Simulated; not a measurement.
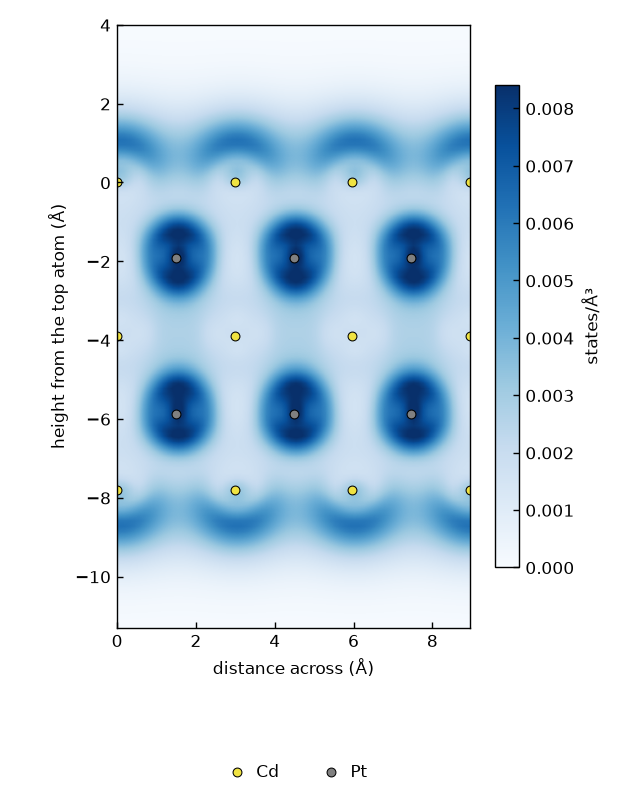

Density of all states between −0.25 and 0.00 eV (zero: the Fermi level) of CdPt(001) (P4/mmm bulk, the cell from a database of computed structures, not from a measurement, 5 atomic planes (those closer than 0.6 Å count as one), 8 Å, Cd-terminated, slab composition Cd3Pt2): side view, averaged along the second cell vector.

The picture shows the smooth PAW orbitals' density alone, which lacks about 16 % of these states' charge, near the nuclei; the shares below count all of it.

Method: DFT PBE, scalar-relativistic, plane waves, PAW. Cutoff 420 eV, 20 × 20 k-points, Gaussian smearing 0.1 eV, dipole correction. The slab is a cut without reconstruction beyond its cell, at the source's lattice constants, with its lower half held fixed and the rest relaxed. No spin polarisation. Spin–orbit coupling is left out; with Pt it can shift levels and gaps. The run couldn't confirm all of its levels under its output density. The run warns that the functional's potential is rough in the thin density of the vacuum, where the tip is; weak contrasts and barriers may feel it.

Where in the slab do these states sit?

Answer. The window holds 0.46 states per cell. Shares by plane (space cut midway between planes), top to bottom: Cd 21 %, Pt 23 %, Cd 11 %, Pt 23 %, Cd 21 %; the outer planes' shares include the vacuum, and density in a gap between layers is shared out between the planes on either side.

Run times: of two timed runs behind this (inputs of 5 atoms), the shorter needed 95 s of wall time and the longer 2.3 min, on one thread of Arm Neoverse V1. Among them: PBE relaxation, 95 s. Launch command: `dft run input.yaml --threads 1 --pin off --max-ram 2211MiB --backend cpu --events-out ev --progress --plain --runs-dir out`. The hosts were shared, and the program was a development build.
